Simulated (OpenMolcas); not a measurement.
Ni³⁺: multiconfigurational calculation

- system: Ni³⁺, among 6 point charges of −2 e at 2.15 Å, tetragonal octahedron (D4h), axial distortion 1.07, whose field is part of the energies.
- method: state-averaged SS-CASPT2, IPEA shift 0.25, imaginary shift 0.1 hartree, closed shells 3s 3p correlated, active space 7 electrons in the shell 3d, basis ANO-RCC-VTZP, DKH2 scalar Hamiltonian, spin-orbit coupling by RASSI with atomic mean-field integrals (OpenMolcas)

**The input**
```
&GATEWAY
Coord
1

Ni 0.0 0.0 0.0
Basis=ANO-RCC-VTZP
Group=XYZ
NoMove
AngMom=0.0 0.0 0.0
AMFI
XField
3 Angstrom 0
2.150000 0.000000 0.000000 -2.000000
0.000000 2.150000 0.000000 -2.000000
0.000000 0.000000 2.300500 -2.000000
&SEWARD
&RASSCF
FileOrb=start.orb
Symmetry=1
Spin=4
nActEl=7 0 0
Inactive=3 6
Ras2=5 0
CIRoot=10 10 1
SDav=10
CIMx=300
Iter=120 100
PrWF=0.3
OrbListing=Nothing
MaxOrb=0
>>> COPY $Project.JobIph JOB001
&RASSCF
FileOrb=start.orb
Symmetry=1
Spin=2
nActEl=7 0 0
Inactive=3 6
Ras2=5 0
CIRoot=40 40 1
SDav=40
CIMx=300
Iter=120 100
PrWF=0.3
OrbListing=Nothing
MaxOrb=0
>>> COPY $Project.JobIph JOB002
&RASSI
NrOfJobIphs=2 10 40
1 2 3 4 5 6 7 8 9 10
1 2 3 4 5 6 7 8 9 10 11 12 13 14 15 16 17 18 19 20 21 22 23 24 25 26 27
28 29 30 31 32 33 34 35 36 37 38 39 40
IphNames
JOB001
JOB002
EJob
SpinOrbit
DIPRint=1.0
SOCoupling=1000.0
Subsets=2
Property=9
'ANGMOM' 1 'ANGMOM' 2 'ANGMOM' 3 'MLTPL  1' 1 'MLTPL  1' 2 'MLTPL  1' 3
'AMFI' 1 'AMFI' 2 'AMFI' 3
SOProperty=3
'ANGMOM' 1 'ANGMOM' 2 'ANGMOM' 3
>>> COPY JOB001 $Project.JobIph
&CASPT2
Multistate=10 1 2 3 4 5 6 7 8 9 10
NoMult
Frozen=2 3
IPEA=0.25
Imaginary=0.1
MaxIter=60
WThr=0.0 0.3 0.05
PrWF=0.5
NoMix
>>> COPY JOB002 $Project.JobIph
&CASPT2
Multistate=40 1 2 3 4 5 6 7 8 9 10 11 12 13 14 15 16 17 18 19 20 21 22
23 24 25 26 27 28 29 30 31 32 33 34 35 36 37 38 39 40
NoMult
Frozen=2 3
IPEA=0.25
Imaginary=0.1
MaxIter=60
WThr=0.0 0.3 0.05
PrWF=0.5
NoMix
```

The file start.orb holds starting orbitals from an earlier step. A driver script formed the levels outside the program, from RASSI's spin-orbit matrix and the CASPT2 energies (for multi-state variants, the effective Hamiltonian), averaged over the components of each term or state. The log and the time are those of the CASPT2 step.

Hardware: 1 thread of Arm Neoverse V2, 24 GiB of memory available, shared host.

Command:
```bash
OMP_NUM_THREADS=1 MOLCAS_MEM=1689 MOLCAS_PROJECT=a pymolcas a.inp > a.log  # once for each step of the input, in one work folder
```

**Output (extracts)**
```
--- CASPT2 ---
Orbital specifications:
      -----------------------

      Symmetry species                           1   2
                                                ag  au
      Frozen orbitals                            2   3
      Inactive orbitals                          1   3
      Active orbitals                            5   0
      Secondary orbitals                        22  23
      Deleted orbitals                           0   0
      Number of basis functions                 30  29
Type of calculation                        SS-CASPT2
      Fock operator                              state-specific
      IPEA shift                                 0.25
      Real shift                                 0.00
      Imaginary shift                            0.10
      The input orbitals will be transformed to quasi-canonical
Reference energy:       -1525.6863319219
      E2 (Non-variational):      -0.5313041639
      Shift correction:          -0.0000664699
      E2 (Variational):          -0.5313706338
      Total energy:           -1526.2177025557
      Residual norm:              0.0000002418
      Reference weight:           0.95154
      Contributions to the CASPT2 correlation energy
      Active & Virtual Only:         -0.1863814471
      One Inactive Excited:          -0.2543922379
      Two Inactive Excited:          -0.0905304789
Reference energy:       -1525.6848401805
      E2 (Non-variational):      -0.5307870301
      Shift correction:          -0.0000664105
      E2 (Variational):          -0.5308534406
      Total energy:           -1526.2156936211
      Residual norm:              0.0000002616
      Reference weight:           0.95166
      Contributions to the CASPT2 correlation energy
      Active & Virtual Only:         -0.1860685077
      One Inactive Excited:          -0.2542462576
      Two Inactive Excited:          -0.0904722648
::    CASPT2 Root  1     Total energy:  -1526.21770256
::    CASPT2 Root  2     Total energy:  -1526.21569362
::    CASPT2 Root  3     Total energy:  -1526.21569362
::    CASPT2 Root  4     Total energy:  -1526.20897169
::    CASPT2 Root  5     Total energy:  -1526.20843936
::    CASPT2 Root  6     Total energy:  -1526.20843937
::    CASPT2 Root  7     Total energy:  -1526.20072284
::    CASPT2 Root  8     Total energy:  -1526.13356227
::    CASPT2 Root  9     Total energy:  -1526.13356227
::    CASPT2 Root 10     Total energy:  -1526.12521559
--- CASPT2 ---
Orbital specifications:
      -----------------------

      Symmetry species                           1   2
                                                ag  au
      Frozen orbitals                            2   3
      Inactive orbitals                          1   3
      Active orbitals                            5   0
      Secondary orbitals                        22  23
      Deleted orbitals                           0   0
      Number of basis functions                 30  29
Type of calculation                        SS-CASPT2
      Fock operator                              state-specific
      IPEA shift                                 0.25
      Real shift                                 0.00
      Imaginary shift                            0.10
      The input orbitals will be transformed to quasi-canonical
Reference energy:       -1525.5850428511
      E2 (Non-variational):      -0.5421280398
      Shift correction:          -0.0000684021
      E2 (Variational):          -0.5421964419
      Total energy:           -1526.1272392930
      Residual norm:              0.0000000999
      Reference weight:           0.95009
      Contributions to the CASPT2 correlation energy
      Active & Virtual Only:         -0.1917313489
      One Inactive Excited:          -0.2582694224
      Two Inactive Excited:          -0.0921272685
Reference energy:       -1525.5836647455
      E2 (Non-variational):      -0.5432720258
      Shift correction:          -0.0000681196
      E2 (Variational):          -0.5433401454
      Total energy:           -1526.1270048909
      Residual norm:              0.0000000894
      Reference weight:           0.94989
      Contributions to the CASPT2 correlation energy
      Active & Virtual Only:         -0.1920107472
      One Inactive Excited:          -0.2591475449
      Two Inactive Excited:          -0.0921137336
::    CASPT2 Root  1     Total energy:  -1526.12723929
::    CASPT2 Root  2     Total energy:  -1526.12700489
::    CASPT2 Root  3     Total energy:  -1526.12638237
::    CASPT2 Root  4     Total energy:  -1526.12638237
::    CASPT2 Root  5     Total energy:  -1526.12526808
::    CASPT2 Root  6     Total energy:  -1526.12578617
::    CASPT2 Root  7     Total energy:  -1526.12475505
::    CASPT2 Root  8     Total energy:  -1526.12475505
::    CASPT2 Root  9     Total energy:  -1526.12394054
::    CASPT2 Root 10     Total energy:  -1526.09914783
::    CASPT2 Root 11     Total energy:  -1526.09914783
::    CASPT2 Root 12     Total energy:  -1526.10390780
::    CASPT2 Root 13     Total energy:  -1526.10065522
::    CASPT2 Root 14     Total energy:  -1526.09457730
::    CASPT2 Root 15     Total energy:  -1526.09450041
::    CASPT2 Root 16     Total energy:  -1526.09450041
::    CASPT2 Root 17     Total energy:  -1526.09958751
::    CASPT2 Root 18     Total energy:  -1526.09958752
::    CASPT2 Root 19     Total energy:  -1526.09195796
::    CASPT2 Root 20     Total energy:  -1526.09054155
::    CASPT2 Root 21     Total energy:  -1526.08993800
::    CASPT2 Root 22     Total energy:  -1526.08993800
::    CASPT2 Root 23     Total energy:  -1526.08675314
::    CASPT2 Root 24     Total energy:  -1526.09201885
::    CASPT2 Root 25     Total energy:  -1526.08950156
::    CASPT2 Root 26     Total energy:  -1526.08843965
::    CASPT2 Root 27     Total energy:  -1526.08843965
::    CASPT2 Root 28     Total energy:  -1526.08742967
::    CASPT2 Root 29     Total energy:  -1526.01753078
::    CASPT2 Root 30     Total energy:  -1526.01753078
```

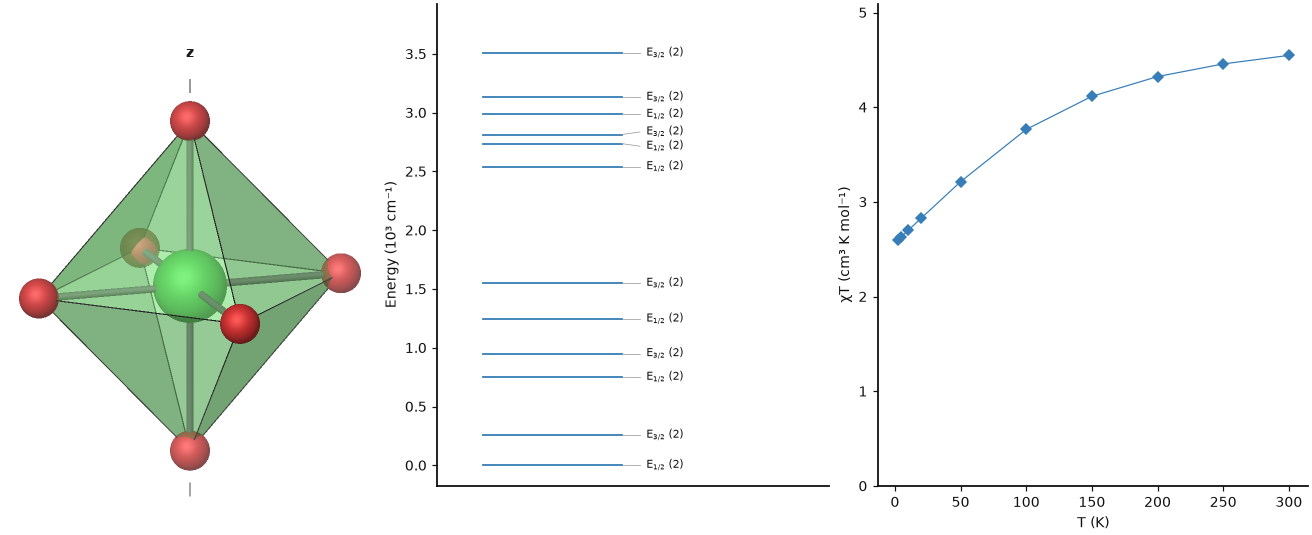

Ni³⁺ (3d⁷) among 6 point charges of −2 e at 2.15 Å, arranged as: tetragonal octahedron (D4h), axial distortion 1.07, with its levels and susceptibility. Labels give the representation in O, Td, D4 or D3 as the site allows (double group for half-integer spin) where it could be assigned and, in brackets, the degeneracy; spin-free states, where drawn, share the zero of the spin-orbit levels. Powder susceptibility by Van Vleck's formula. The ground level is E₁/₂, a Kramers doublet, 100 % from states of spin multiplicity 4. Its principal g values are 1.94, 6.26 and 6.26, easy-plane. The next level lies at 256 cm⁻¹ (E₃/₂). χT is 2.60 cm³ K mol⁻¹ at 2 K and 4.55 at 300 K, an effective moment of 6.03 μB.

**Key numbers**

- outcome: converged
- energy of the lowest spin-free term: −1526.21770 hartree
- energy of the lowest spin-orbit level: −1526.22161 hartree
- CASPT2 correlation energy: −0.5314 hartree
- largest spread among components of a term: 0.0 cm⁻¹
- lowest reference weight: 0.944
- wall time: 5.1 s

**Notes**

To bear in mind: point charges lack covalency, field too small at true ligand charges; small active space favours high spin, ground spin may be wrong.
